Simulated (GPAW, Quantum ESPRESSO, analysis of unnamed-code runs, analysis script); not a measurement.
**NaF (Fm-3m):V_F, transition levels from a 54-atom cell (GPAW)**

At which Fermi levels does V_F in NaF (Fm-3m) change its charge? Model: a cell of 54 host atoms with 1 F taken out.

Program: GPAW 26.7.0. Level of theory: GPAW plane-wave PAW DFT, PBEsol. Results are calculated unless marked as measured.

## 1. The structure

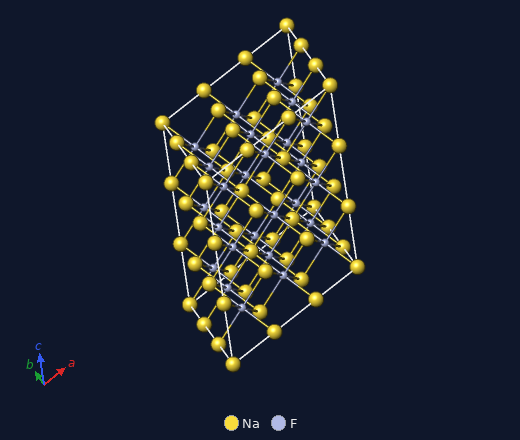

Start, viewed slightly off an axis; sodium yellow, fluorine light blue. Bonds to atoms that aren't drawn are left out. Some periodic images of atoms are drawn too.

The cell holds 53 atoms: 27 Na and 26 F. Cell: a = 9.824 Å, b = 9.824 Å, c = 9.824 Å, α = 60.0°, β = 60.0°, γ = 60.0°. It derives from NaF (space group Fm-3m). Nearest the centre at fractional (0.500, 0.500, 0.500): Na32 at 2.32 Å, Na28 at 2.32 Å, Na44 at 2.32 Å, Na34 at 2.32 Å, Na50 at 2.32 Å, Na46 at 2.32 Å, F45 at 3.27 Å, F39 at 3.27 Å.

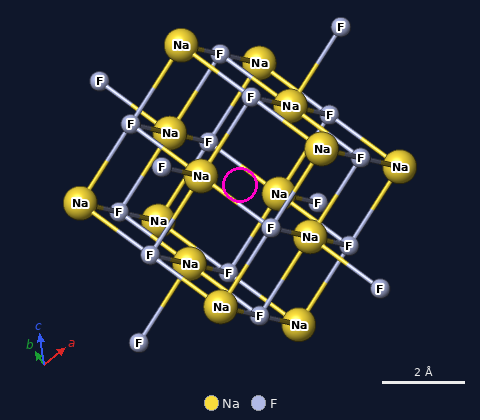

The atoms within 5 Å of the centre. A ring marks the centre wherever it is empty.

Coordinates:

```xyz
53
Lattice="0.0000 6.9468 6.9468 6.9468 0.0000 6.9468 6.9468 6.9468 0.0000" Properties=species:S:1:pos:R:3 pbc="T T T"
Na    0.0000    0.0000    0.0000
F     2.3156    2.3156    2.3156
Na    2.3156    2.3156    0.0000
F     4.6312    4.6312    2.3156
Na    4.6312    4.6312    0.0000
F     6.9468    6.9468    2.3156
Na    2.3156    0.0000    2.3156
F     4.6312    2.3156    4.6312
Na    4.6312    2.3156    2.3156
F     6.9468    4.6312    4.6312
Na    6.9468    4.6312    2.3156
F     9.2624    6.9468    4.6312
Na    4.6312    0.0000    4.6312
F     6.9468    2.3156    6.9468
Na    6.9468    2.3156    4.6312
F     9.2624    4.6312    6.9468
Na    9.2624    4.6312    4.6312
F    11.5780    6.9468    6.9468
Na    0.0000    2.3156    2.3156
F     2.3156    4.6312    4.6312
Na    2.3156    4.6312    2.3156
F     4.6312    6.9468    4.6312
Na    4.6312    6.9468    2.3156
F     6.9468    9.2624    4.6312
Na    2.3156    2.3156    4.6312
F     4.6312    4.6312    6.9468
Na    4.6312    4.6312    4.6312
Na    6.9468    6.9468    4.6312
F     9.2624    9.2624    6.9468
Na    4.6312    2.3156    6.9468
F     6.9468    4.6312    9.2624
Na    6.9468    4.6312    6.9468
F     9.2624    6.9468    9.2624
Na    9.2624    6.9468    6.9468
F    11.5780    9.2624    9.2624
Na    0.0000    4.6312    4.6312
F     2.3156    6.9468    6.9468
Na    2.3156    6.9468    4.6312
F     4.6312    9.2624    6.9468
Na    4.6312    9.2624    4.6312
F     6.9468   11.5780    6.9468
Na    2.3156    4.6312    6.9468
F     4.6312    6.9468    9.2624
Na    4.6312    6.9468    6.9468
F     6.9468    9.2624    9.2624
Na    6.9468    9.2624    6.9468
F     9.2624   11.5780    9.2624
Na    4.6312    4.6312    9.2624
F     6.9468    6.9468   11.5780
Na    6.9468    6.9468    9.2624
F     9.2624    9.2624   11.5780
Na    9.2624    9.2624    9.2624
F    11.5780   11.5780   11.5780
```

Screening for the image-charge correction: ε∞ = 1.89, ε0 = 5.05, from a response run on this crystal (DFPT, PBEsol, ph.x of Quantum ESPRESSO) at that run's own cell.

The cell's shortest repeat is 9.8 Å.

## 2. GPAW: the charge states

Each charge needs its own total energy at its own relaxed structure. GPAW starts from the structures that Quantum ESPRESSO relaxed in the same cell. A uniform background keeps charged cells neutral.

Method: GPAW plane-wave PAW DFT, PBEsol. One state in full; the table below says how the others differ.

run.py

```python
import numpy as np
from ase.io import read, write
from ase.parallel import parprint, world
from gpaw import GPAW, PW
from gpaw import setup_paths
from ase.optimize import BFGS

setup_paths.insert(0, '.')
atoms = read('POSCAR')
calc = GPAW(mode=PW(550),
            xc='PBEsol',
            kpts=[[0.25, 0.25, 0.25]],
            charge=-1,
            occupations={'name': 'fermi-dirac', 'width': 0.001},
            nbands=194,
            convergence={'density': 1e-05, 'forces': 0.001},
            maxiter=150,
            symmetry='off',
            txt='gpaw.txt')
atoms.calc = calc
opt = BFGS(atoms, trajectory='relax.traj', logfile='-')
done = opt.run(fmax=0.02, steps=80)
parprint('Converged:', done)
energy = atoms.get_potential_energy()
forces = atoms.get_forces()
parprint(f'Energy: {energy:.6f} eV, largest force {np.linalg.norm(forces, axis=1).max():.4f} eV/A')
calc.write('gs.gpw')
write('final.xyz', atoms)
for s in range(calc.get_number_of_spins()):
    parprint('Levels (eV), spin', s, calc.get_eigenvalues(kpt=0, spin=s)[-16:].round(3))
field = calc.get_electrostatic_potential()
if world.rank == 0:
    np.save('potential.npy', field)
field = calc.get_pseudo_density()
if world.rank == 0:
    np.save('density.npy', field)
```

POSCAR

```
Na F  Na F  Na F  Na F  Na F  Na F  Na F  Na F  Na F  Na F  Na F  Na F  Na F  Na F  Na F  Na F  Na F  Na F  Na F  Na F  Na F  Na F  Na F  Na F  Na F  Na F 
 1.0000000000000000
     0.0000000000000000    6.9468073924298608    6.9468073924298608
     6.9468073924298608    0.0000000000000000    6.9468073924298608
     6.9468073924298608    6.9468073924298608    0.0000000000000000
 Na  F   Na  F   Na  F   Na  F   Na  F   Na  F   Na  F   Na  F   Na  F   Na  F   Na  F   Na  F   Na  F   Na  F   Na  F   Na  F   Na  F   Na  F   Na  F   Na  F   Na  F   Na  F   Na  F   Na  F   Na  F   Na  F  
   1   1   1   1   1   1   1   1   1   1   1   1   1   1   1   1   1   1   1   1   1   1   1   1   1   1   2   1   1   1   1   1   1   1   1   1   1   1   1   1   1   1   1   1   1   1   1   1   1   1   1   1
Direct
  0.0003727781408886 -0.0003528730209422 -0.0000783878117741
  0.1667455365897698  0.1659906314266172  0.1668948364728479
[... 7 atom lines left out ...]
  0.1618124870577977  0.4997119262241885  0.4997251641764635
[... 1 atom line left out ...]
  0.1623963548302499  0.4991493750978951  0.8385294023085633
[... 3 atom lines left out ...]
  0.1618086291597756  0.8372708259851265  0.5010353064671001
[... 11 atom lines left out ...]
  0.3334793363335763  0.3314454991445130  0.6675399165426784
[... 2 atom lines left out ...]
  0.4997718578586292  0.8377562192269340  0.1620397188434938
  0.3323201695236944  0.6668273384921378  0.3330624106937469
  0.5000190967482228  0.8378050349987736  0.5001372383243954
  0.3331243286762697  0.6662724627739025  0.6683232436470600
[... 9 atom lines left out ...]
  0.6685037358713370  0.3318592467605986  0.3318033393232344
  0.8385529432152825  0.5002915280296460  0.4989898764633965
  0.6686901250044452  0.3314944363673319  0.6675645416301101
[... 3 atom lines left out ...]
  0.6676033801025560  0.6669389983545252  0.3318391709580030
[... 2 atom lines left out ...]
  0.8335635011782602  0.8327715342500485  0.8337882583970417
```

Run with:

```
$ gpaw-setup -f PBEsol F Na
$ OMP_NUM_THREADS=1 mpirun -n 4 gpaw python run.py > stdout
```

The log of the run:

```text
[shortened: banners, details of potentials and solvers, and blank lines are left out]
Input parameters:
  mode=PW(ecut=550.0),
  charge=-1,
  convergence={'density': 1e-05, 'forces': 0.001},
  kpts=KPoints(kpts=array([[0.25, 0.25, 0.25]])),
  maxiter=150,
  nbands=194,
  occupations=Occupations(name='fermi-dirac', width=0.001),
  symmetry=Symmetry(point_group=False, time_reversal=False),
  xc=XC(name='PBEsol')
Atoms  # Å, Bohr magnetons
|    | symbol |         x |         y |         z |    initial magnetic moments |
|  0 |     Na | -0.002996 |  0.002045 |  0.000138 | ( 0.0000,  0.0000,  0.0000) |
[...]
Unit cell  # Å
| periodic |        x |        y |        z |  lengths |    angles |
|      yes | 0.000000 | 6.946807 | 6.946807 | 9.824269 | 60.000000 |
|      yes | 6.946807 | 0.000000 | 6.946807 | 9.824269 | 60.000000 |
|      yes | 6.946807 | 6.946807 | 0.000000 | 9.824269 | 60.000000 |
Number of symmetries: 1
|   | kind |            matrix            |
| 0 |  E   |  1, 0, 0,  0, 1, 0,  0, 0, 1 |
BZ-sampling:
  Number of BZ points: 1
  Number of IBZ points: 1
K-points  # in reciprocal-cell coordinates
|   |                                coordinates |     weight |
| 0 | (  0.25000000,   0.25000000,   0.25000000) | 1.00000000 |
Plane wave coefficients: 19648
Cutoff: 550.0 eV
Spin-components: 1 (collinear spins)
Bands:           194
Projectors:      265
Spin-degeneracy: 2
Datatype:        complex128
Density:
  Valence electrons: 371.0
  Components: 1
  Grid points: [54 54 54]
  Charge: -1.0  # |e|
Potential:
  Grid points: [54 54 54]
species:
  Na:
    valence: 7
[...]
|iter:  11| | -222.178014c| -7.72c| -5.32c|      |
|iter:  12| | -222.178014c| -8.45c| -6.00c|-3.96c|
Converged in 12 steps
[...]
Energy contributions relative to reference atoms: (reference = -189371.869829)
Energy contributions:
  Kinetic:         330.343667
  Coulomb:        -302.795447
  Zero:              5.124903
  External:          0.000000
  Xc:             -254.851137
  Entropy:          -0.000000
[...]
Free energy:    -222.178014
  Extrapolated:   -222.178014
[...]
Fermi level: 4.163
[...]
| band index |      eig [eV] | occ [0-2] |
|          0 |       -21.596 |     2.000 |
[...]
Gap: 1.502 eV
[...]
Forces  # eV/Ang
|        x |        y |        z |
| -0.00311 |  0.00459 | -0.00122 |  # Na   0
[...]
SCF iterations
|iter     | |      energy | eigst |  dens |force |
|iter:   1| | -222.178132c| -6.26 |       |      |
|iter:   2| | -222.178131c| -7.47c| -4.71 |      |
|iter:   3| | -222.178129c| -7.63c| -4.76 |      |
|iter:   4| | -222.178129c| -8.06c| -5.21c|-2.70 |
|iter:   5| | -222.178129c| -8.18c| -5.49c|-2.58 |
|iter:   6| | -222.178129c| -8.56c| -6.00c|-3.65c|
Converged in 6 steps
[...]
Energy contributions relative to reference atoms: (reference = -189371.869829)
Energy contributions:
  Kinetic:         330.343229
  Coulomb:        -302.793638
  Zero:              5.124960
  External:          0.000000
  Xc:             -254.852679
  Entropy:          -0.000000
[...]
Free energy:    -222.178129
  Extrapolated:   -222.178129
[...]
Fermi level: 4.163
[...]
| band index |      eig [eV] | occ [0-2] |
|          0 |       -21.595 |     2.000 |
[...]
Gap: 1.503 eV
[...]
Forces  # eV/Ang
|        x |        y |        z |
| -0.00289 |  0.00407 | -0.00118 |  # Na   0
[key lines of the parts left out:]
dipole moment: (44.617060, -32.707678, -19.936737)  # |e|*Ang
```

The job ended after 82 s (4 MPI ranks of Arm Neoverse V2, shared host; peak memory 1.7 GiB; 5.5 min of CPU time).

The runs, on 4 MPI ranks of Arm Neoverse V2, shared host:

```tsv
charge	moment held (μB)	k-points	occupations	outcome	force calls	largest force component (eV/Å)	time
−1	no spin	one point at (¼, ¼, ¼)	0.001 eV wide	converged	2	0.018	82 s
+1	no spin	one point at (¼, ¼, ¼)	0.001 eV wide	converged	1	0.010	56 s
0	1	one point at (¼, ¼, ¼)	0.001 eV wide	converged	1	0.016	1.9 min
```

## 3. Corrections and levels

A charged cell interacts with its periodic copies and the background. The energy of a point charge, screened by the host's static dielectric constant, removes the leading part. The potential at far atoms (Gaussian weight of 0.7 Å), less the host's and less the model's, gives a shift, which enters times the charge.

The host is the defect-free supercell at the same k-points; band edges come from the unit cell, dense mesh. Chemical potentials: F (F2 molecule) and Na (bcc), in the same program.

GPAW, by state, in eV:

```tsv
charge	moment (μB)	energy over the host, electrons at the valence top	point-charge term	shift at far sites	its spread	correction
−1	0	13.769	0.470	0.017	0.019	0.453
+1	0	2.990	0.470	-0.113	0.043	0.357
0	1	8.122	0.000	-0.071	0.010	0.000
```

Potentials at atomic sites for charge −1, some of the atoms:

```tsv
atom	distance from the model charge, at the starting site (Å)	potential less the host's (eV)	point-charge model (eV)
Na50	2.324	0.092	0.333
Na28	2.328	0.091	0.331
F16	3.318	-0.048	0.019
F12	3.321	-0.045	0.019
F22	3.325	-0.062	0.018
F26	3.328	-0.058	0.018
Na21	3.996	-0.087	-0.083
Na27	4.001	-0.099	-0.084
Na9	4.006	-0.086	-0.084
F49	4.644	-0.231	-0.159
F37	4.652	-0.230	-0.160
Na36	5.173	-0.142	-0.149
Na13	5.175	-0.137	-0.149
Na11	5.176	-0.147	-0.149
Na15	5.179	-0.147	-0.149
F35	5.667	-0.120	-0.159
F20	5.668	-0.128	-0.159
F53	5.669	-0.114	-0.159
```

Levels between the charges obtained, the lowest state of each, in eV from the valence top:

```tsv
level	corrected	uncorrected
(+1/0)	4.775	5.132
(0/−1)	6.100	5.647
```

Limit set by the element alone; other compounds of these elements are not counted. Chemical potentials from the elements' reference states: F 0.00 eV, Na -5.39 eV. Formation energies (F-rich), with the Fermi level at the valence top and at the conduction bottom (gap 6.19 eV):

```tsv
charge	at valence top (eV)	at conduction bottom (eV)	correction included (eV)
+1	1.48	7.67	0.36
0	6.25	6.25	0.00
−1	12.35	6.16	0.45
```

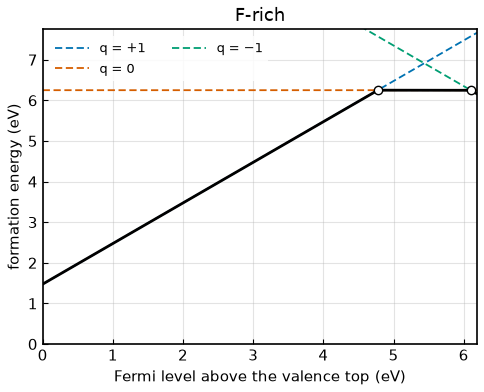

Formation energy against Fermi level; the thick line follows the lowest charge state and circles mark the transition levels.

Limit set by the element alone; other compounds of these elements are not counted. Chemical potentials from the elements' reference states: Na 0.00 eV, F -5.39 eV. Formation energy by charge state (Na-rich; gap 6.19 eV):

```tsv
charge	at valence top (eV)	at conduction bottom (eV)	correction included (eV)
+1	-3.91	2.28	0.36
0	0.86	0.86	0.00
−1	6.96	0.77	0.45
```

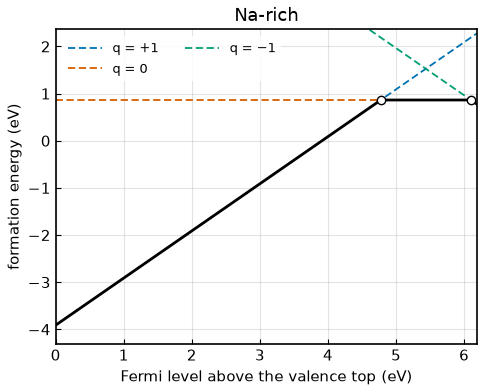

Formation energy against Fermi level; the thick line follows the lowest charge state and circles mark the transition levels.

## 4. Outcome

| Item | Value |
| --- | --- |
| gap of the host | 6.19 eV |
| level (plus 1/0) | 4.78 eV above the valence top |
| formation energy at charge plus 1, Fermi level at the valence top, the exchanged atoms from their elements | 1.48 eV |
| formation energy at charge 0, Fermi level at the valence top, the exchanged atoms from their elements | 6.25 eV |
| formation energy at charge minus 1, Fermi level at the valence top, the exchanged atoms from their elements | 12.35 eV |

With GPAW, V_F has (+1/0) at 4.78 eV above the valence top and, in doubt (see the remarks), (0/−1) at 6.10 eV, in a gap of 6.19 eV (charges −1 to +1 were run). The largest correction, 0.453 eV at charge −1, is 0.470 eV from the point charge and -0.017 eV from the shift. (0/−1) lies within 0.15 eV of a band edge, inside the error of the method. Under Na-rich conditions the lowest formation energy of the charges run is negative for Fermi levels from 0.00 to 3.91 eV. The elemental reference is the F2 molecule, taken at 0 K, with no correction of the binding and no zero-point energy. Keep in mind: one k-point off the zone centre stands for the whole zone; PBEsol makes the gap too small and tends to spread out bound carriers.

[Logs are printed without paths, hosts, clocks, repeated set-up lines and the standing remarks that a program may print on its own settings, such as how far it seeks lower states.]

[Hosts, paths, dates, database ids (printed as entryN), source tags and the programs' standing remarks are cut or masked in the printed files.]

[Where a table of states has a column of steps, it counts the stored structures, which are thinned; the runs took as many ionic steps or more.]

[For some hosts the program warned that the k-mesh of the response run may be too coarse for force constants and the static dielectric constant; such warnings are not shown here.]

[This study's Quantum ESPRESSO runs used version 7.5.]
